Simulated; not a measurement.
**Run report: BaZrSi₃O₉, field-gradient calculation (part 1 of 2)**

BaZrSi₃O₉ (P-6c2, 28 atoms in the cell), computed with DFT, PBE, plane waves, PAW, Ueff = 8 eV on Zr d, no spin polarisation.

The structure derives from a Materials Project entry. Figures and captions count atoms from 1; the log counts them from 0 in places.

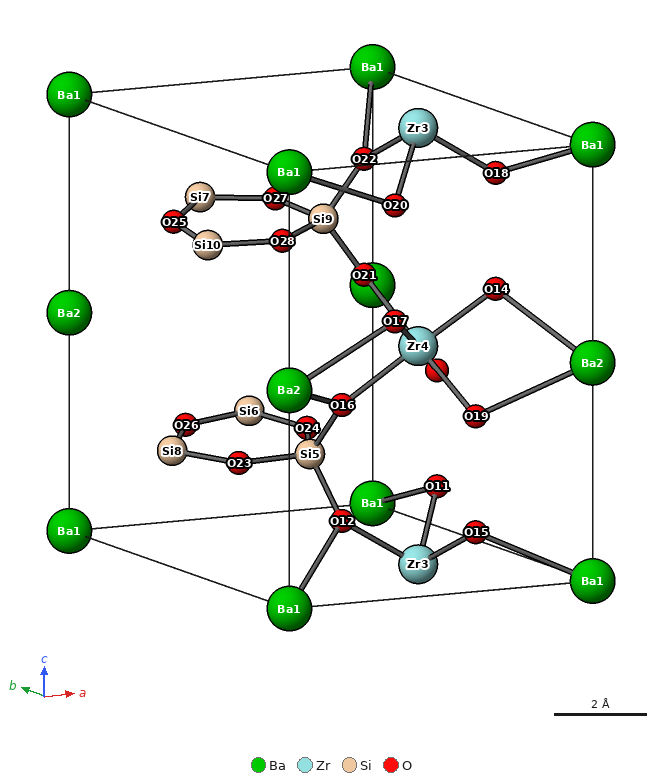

**Figure 1.** The input geometry (ball-and-stick view of the cell of the calculation, seen at an oblique angle; atoms are numbered from 1 in the order of the input).

Summary:

- outcome: converged
- space group (tolerance 0.01 Å): P-6c2 (188)
- electrons treated: 176
- free energy: −34323.9012 eV
- Fermi energy: 7.143 eV
- gap on the k-point mesh: 4.68 eV
- pressure: 0.44 GPa
- field gradient V_zz (10²¹ V/m²): Ba 11.53, Ba 11.53, Zr −0.66, Zr −0.66, Si 2.53, Si 2.53, Si 2.53, Si 2.53 (the first 8 of 28 sites)
- largest force (length of the vector): 0.475 eV/Å
- hardware: 1 thread of Arm Neoverse V1, 24 GiB of memory available, shared host
- wall time: 87 s
- peak memory: 0.96 GiB

Settings chosen away from the usual ones: hamiltonian.hubbard = {"sites": [{"species": "Zr", "l": "d", "u_eff": 8.0}], "double_counting": "fll"}. Warnings of the run: the field gradients leave out spin–orbit coupling.

The input:
```yaml
crystal:
  lattice:
    - [6.8700734718, 0.0, 0.0]
    - [-3.4350367359, 5.9496581525, 0.0]
    - [0.0, 0.0, 10.205475]
  atoms:
    - { symbol: Ba, position: [0.0, 0.0, 0.0] }
    - { symbol: Ba, position: [0.0, 0.0, 0.5] }
    - { symbol: Zr, position: [0.6666666667, 0.3333333333, 0.0] }
    - { symbol: Zr, position: [0.6666666667, 0.3333333333, 0.5] }
    - { symbol: Si, position: [0.391423, 0.446386, 0.25] }
    - { symbol: Si, position: [0.553614, 0.945037, 0.25] }
    - { symbol: Si, position: [0.391423, 0.945037, 0.75] }
    - { symbol: Si, position: [0.054963, 0.608577, 0.25] }
    - { symbol: Si, position: [0.553614, 0.608577, 0.75] }
    - { symbol: Si, position: [0.054963, 0.446386, 0.75] }
    - { symbol: O, position: [0.915678, 0.591002, 0.11716] }
    - { symbol: O, position: [0.408998, 0.324676, 0.11716] }
    - { symbol: O, position: [0.915678, 0.591002, 0.38284] }
    - { symbol: O, position: [0.915678, 0.324676, 0.61716] }
    - { symbol: O, position: [0.675324, 0.084322, 0.11716] }
    - { symbol: O, position: [0.408998, 0.324676, 0.38284] }
    - { symbol: O, position: [0.408998, 0.084322, 0.61716] }
    - { symbol: O, position: [0.915678, 0.324676, 0.88284] }
    - { symbol: O, position: [0.675324, 0.084322, 0.38284] }
    - { symbol: O, position: [0.408998, 0.084322, 0.88284] }
    - { symbol: O, position: [0.675324, 0.591002, 0.61716] }
    - { symbol: O, position: [0.675324, 0.591002, 0.88284] }
    - { symbol: O, position: [0.138877, 0.421447, 0.25] }
    - { symbol: O, position: [0.578553, 0.71743, 0.25] }
    - { symbol: O, position: [0.138877, 0.71743, 0.75] }
    - { symbol: O, position: [0.28257, 0.861123, 0.25] }
    - { symbol: O, position: [0.578553, 0.861123, 0.75] }
    - { symbol: O, position: [0.28257, 0.421447, 0.75] }
kpoints:
  mp_grid: { grid: [4, 4, 3] }
scf:
  occupations: { method: fermi_dirac, width: 0.02 }
hamiltonian:
  xc: pbe
  pseudopotentials: { kind: paw }
  hubbard: { sites: [{ species: Zr, l: d, u_eff: 8.0 }], double_counting: fll }
output:
  forces: true
  stress: true
  populations: true
  efg:
    quadrupole_moments_barn: { Ba: 0.236, Zr: -0.176, O: -0.02558 }
    contact_densities: true
```

Run as:
```bash
dft run input.yaml --threads 1 --pin off --max-ram 2560MiB --backend cpu --events-out ev --progress --plain --runs-dir out
```

Output:
```
Ba: projections on atomic orbitals take those of the free atom [Kr 4d10] 5s2 5p6 6s2, of charge +0.00 (hamiltonian.pseudopotentials.projection_atoms); the dataset's partial waves leave at most 9.7e-6 of an orbital's norm unspanned inside its sphere
Zr: projections on atomic orbitals take those of the free atom [Ar 3d10] 4s2 4p6 4d2 5s2, of charge +0.00 (hamiltonian.pseudopotentials.projection_atoms); the dataset's partial waves leave at most 4.4e-6 of an orbital's norm unspanned inside its sphere
Si: projections on atomic orbitals take those of the free atom [Ne] 3s2 3p2, of charge +0.00 (hamiltonian.pseudopotentials.projection_atoms); the dataset's partial waves leave at most 6.1e-8 of an orbital's norm unspanned inside its sphere
O: projections on atomic orbitals take those of the free atom [He] 2s2 2p4, of charge +0.00 (hamiltonian.pseudopotentials.projection_atoms); the dataset's partial waves leave at most 1.9e-8 of an orbital's norm unspanned inside its sphere
Zr, Ba: output.efg is read without spin–orbit coupling, which moves field gradients at and beside such atoms by some per cent and up to a factor of two; PAW files take it under magnetization.noncollinear and magnetization.spin_orbit
Engine: dft, aarch64-unknown-linux-gnu
Pseudopotentials: kind: paw
Pseudopotential: Ba, paw, valence charge 10, recommended cutoff 420 eV (normal), Ba.paw
Pseudopotential: Zr, paw, valence charge 12, recommended cutoff 420 eV (normal), Zr.paw
Pseudopotential: Si, paw, valence charge 4, recommended cutoff 420 eV (normal), Si.paw
Pseudopotential: O, paw, valence charge 6, recommended cutoff 420 eV (normal), O.paw
Functional definition: PBE
  parameter kappa = 0.804
  parameter beta = 0.06672455060314922
  exchange = pbe_x(kappa = kappa, mu = beta*pi^2/3)
  correlation = pbe_c(beta = beta)
Crystal: 28 atoms, lattice volume = 417.145 Å³
Basis set: ecut = 420 eV, 8195 PW (Γ), exchange–correlation on 96×96×144 points (8 copies of the dense FFT grid, shifted against one another)
Bands: 116, of which v1, the nominal top of the filled ones, is band 88 counted from 1 (87 counted from 0)
Symmetry: 12 space group operations
Space group: P-6c2 (ITA 188), of the structure as read, at distance tolerance 7.5e-5 Å
k-points: 8 of 48 (time reversal used)
Non-local potential: Ba, projectors of the file, l = 0: 3, l = 1: 2, l = 2: 2, l = 3: 2
Non-local potential: Zr, projectors of the file, l = 0: 3, l = 1: 2, l = 2: 2, l = 3: 2
Non-local potential: Si, projectors of the file, l = 0: 2, l = 1: 2, l = 2: 2
Non-local potential: O, projectors of the file, l = 0: 2, l = 1: 2, l = 2: 1
PAW form: soft (Blöchl's): semilocal exchange-correlation on the pseudo side does not see the compensation charge
PAW one-centre angular grid: Ba, 194 points (default); XC on 64 Gauss nodes
PAW one-centre angular grid: Zr, 590 points (default); XC on 64 Gauss nodes
PAW one-centre angular grid: Si, 110 points (default); XC on 64 Gauss nodes
PAW one-centre angular grid: O, 110 points (default); XC on 64 Gauss nodes
Initial density: superposition of atomic densities (chi_scale 0.1, normalization cell, long waves of neutral atoms under a Hubbard term (reshape's long-wave potential 0.07 eV rms, cloud 2.81 Å wide))
Initial wavefunctions: pseudopotential atomic-orbital guess
Functional: x = pbe(κ = 0.804, μ = 0.2195149727645171), c = pbe(β = 0.06672455060314922)
SCF iter   1: F=—  HF=-34334.009657 eV  |F-HF|=—  |Δ(HF+E_count)|=         —  Δρ=8.55e-2  dr2=3.70e1  ethr=3.10e-3  ⟨swp⟩=7.0  Hψ=4438  notcnv=0  defer=112
preconditioner: auto → Resta (q_TF=auto, 2.363 Å⁻¹)  ε∞=3.8  [insulator: Δε(μ)=4.927 eV  Ē_g=13.571 eV  σ=0.020 eV  W_gap=1.00  n_scr=96 (ndim 8)  ℏωp=22.7 eV  f_vac=0.030  D(μ)=0.00/eV (n_scr^D=0)  ε∞_Penn≈3.8]
SCF iter   2: F=—  HF=-34325.144867 eV  |F-HF|=—  |Δ(HF+E_count)|=    8.86e0  Δρ=3.94e-2  dr2=6.11e0  ethr=3.10e-3  ⟨swp⟩=3.0  Hψ=1768  notcnv=0  defer=188
SCF iter   3: F=—  HF=-34324.107804 eV  |F-HF|=—  |Δ(HF+E_count)|=    1.04e0  Δρ=1.70e-2  dr2=1.75e0  ethr=3.10e-3  ⟨swp⟩=3.2  Hψ=1446  notcnv=0  defer=186
SCF iter   4: F=—  HF=-34323.856641 eV  |F-HF|=—  |Δ(HF+E_count)|=   2.51e-1  Δρ=3.77e-3  dr2=8.55e-2  ethr=9.92e-4  ⟨swp⟩=5.2  Hψ=1495  notcnv=0  defer=186
SCF iter   5: F=—  HF=-34323.895889 eV  |F-HF|=—  |Δ(HF+E_count)|=   3.92e-2  Δρ=2.56e-3  dr2=2.28e-2  ethr=4.86e-5  ⟨swp⟩=5.8  Hψ=1841  notcnv=0  defer=178
SCF iter   6: F=—  HF=-34323.897741 eV  |F-HF|=—  |Δ(HF+E_count)|=   1.85e-3  Δρ=7.96e-4  dr2=3.29e-3  ethr=1.30e-5  ⟨swp⟩=2.9  Hψ=1436  notcnv=0  defer=178
SCF iter   7: F=—  HF=-34323.900786 eV  |F-HF|=—  |Δ(HF+E_count)|=   3.04e-3  Δρ=1.57e-4  dr2=2.08e-4  ethr=1.87e-6  ⟨swp⟩=3.4  Hψ=1296  notcnv=0  defer=178
SCF iter   8: F=—  HF=-34323.901220 eV  |F-HF|=—  |Δ(HF+E_count)|=   4.34e-4  Δρ=3.75e-5  dr2=1.32e-5  ethr=1.18e-7  ⟨swp⟩=2.0  Hψ=1258  notcnv=0  defer=178
SCF iter   9: F=—  HF=-34323.901159 eV  |F-HF|=—  |Δ(HF+E_count)|=   6.08e-5  Δρ=9.39e-6  dr2=5.28e-7  ethr=7.50e-9  ⟨swp⟩=2.0  Hψ=1525  notcnv=0  defer=178
SCF iter  10: F=-34323.901160 eV  HF=-34323.901160 eV  |F-HF|=2.00e-8  |Δ(HF+E_count)|=   7.27e-7  Δρ=1.82e-6  dr2=1.77e-8  ethr=5.68e-11  ⟨swp⟩=21.6  Hψ=7249  notcnv=0
SCF 1 converged in 10 iterations: F = -34323.901160 eV  dr2 = 1.77e-8
  greatest PAW one-centre occupation: 0.995 electrons in one spin orbital (limit 2), on the Zr atom at site 3 (counted from 0), in its partial waves of l = 0
```

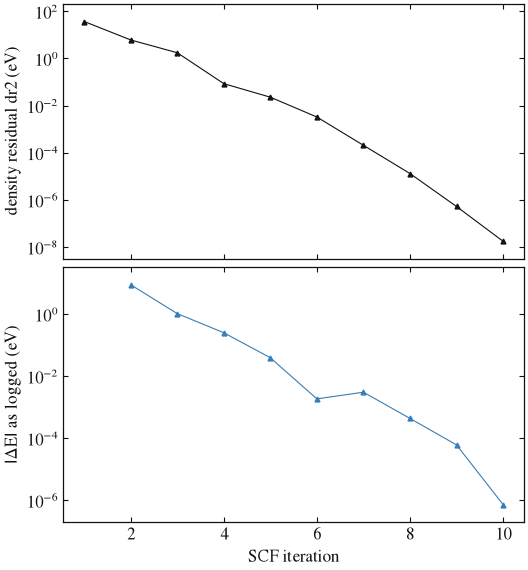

**Figure 2.** Convergence of the self-consistent field: density residual dr2 and size of the energy change against the SCF iteration. The residual falls at every step.

```
SCF converged after 10 iterations
Free energy (F): -34323.901160 eV
Harris-Foulkes:  -34323.901160 eV  (|F-HF|=2.00e-8)
Internal energy: -34323.901160 eV  (E = F + TS)
E sigma→0 (E₀):  -34323.901160 eV
Fermi energy:    7.142847 eV
--- Per-component energies (eV) ---
  E_band       = -832.481660
  E_kinetic    = 4466.889097
  E_local      = -11347.983883  (includes V_loc(G=0)·N_el)
  E_nonlocal   = 1266.686357
  E_hartree    = 4160.774219
  E_xc         = -2336.056356
  E_vxc        = -2650.456307  (∫ρ·V_xc dr)
  E_hubbard    = 10.704659  (on-site DFT+U / exact-exchange correction)
  E_vhub       = 8.088257  (the Hubbard potential's part of the band-sum identity)
  E_paw        = -22288.338081  (= ΣΔE_a)
  E_vpaw       = -897.307036  (= ΣTr[D̂ρ^β])
  E_aug_tail   = 0.045654  (compensation charges beyond the density's cutoff)
  E_ewald      = -8256.622827
  E_smearing   = -0.000000  (= −TS)
  E_closure    = -0.000000  (closes the sum)
  Σ components = -34323.901160   (vs F -34323.901160, Δ=0.00e0)
--- Forces (eV/Å), atoms counted from 1 ---
  atom   1  Ba     0.00000000     0.00000000     0.00000000
  atom   2  Ba     0.00000000     0.00000000     0.00000000
  atom   3  Zr    -0.00000000    -0.00000000     0.00000000
  atom   4  Zr    -0.00000000    -0.00000000     0.00000000
  atom   5  Si     0.15845401    -0.28705082     0.00000000
  atom   6  Si     0.16936630     0.28075060     0.00000000
  atom   7  Si    -0.16936630     0.28075060     0.00000000
  atom   8  Si    -0.32782030     0.00630021     0.00000000
  atom   9  Si     0.32782030     0.00630021     0.00000000
  atom  10  Si    -0.15845401    -0.28705082     0.00000000
  atom  11  O      0.16585028     0.35911512     0.26344978
  atom  12  O     -0.39392796    -0.03592700     0.26344978
  atom  13  O      0.16585028     0.35911512    -0.26344978
  atom  14  O      0.39392796    -0.03592700     0.26344978
  atom  15  O      0.22807768    -0.32318812     0.26344978
  atom  16  O     -0.39392796    -0.03592700    -0.26344978
  atom  17  O     -0.22807768    -0.32318812     0.26344978
  atom  18  O      0.39392796    -0.03592700    -0.26344978
  atom  19  O      0.22807768    -0.32318812    -0.26344978
  atom  20  O     -0.22807768    -0.32318812    -0.26344978
  atom  21  O     -0.16585028     0.35911512     0.26344978
  atom  22  O     -0.16585028     0.35911512    -0.26344978
  atom  23  O     -0.00519036    -0.11001468     0.00000000
  atom  24  O      0.09787069     0.05051236     0.00000000
  atom  25  O     -0.09787069     0.05051236     0.00000000
  atom  26  O     -0.09268033     0.05950232     0.00000000
  atom  27  O      0.09268033     0.05950232     0.00000000
  atom  28  O      0.00519036    -0.11001468     0.00000000
  max |Σ_I F_I| component: 3.61e-16 eV/Å
--- Stress (GPa, compression-positive) ---
        0.985594       0.000000       0.000000
        0.000000       0.985594       0.000000
        0.000000       0.000000      -0.657665
  P = ⅓ Tr σ = 0.4378 GPa (4.378 kbar)
```
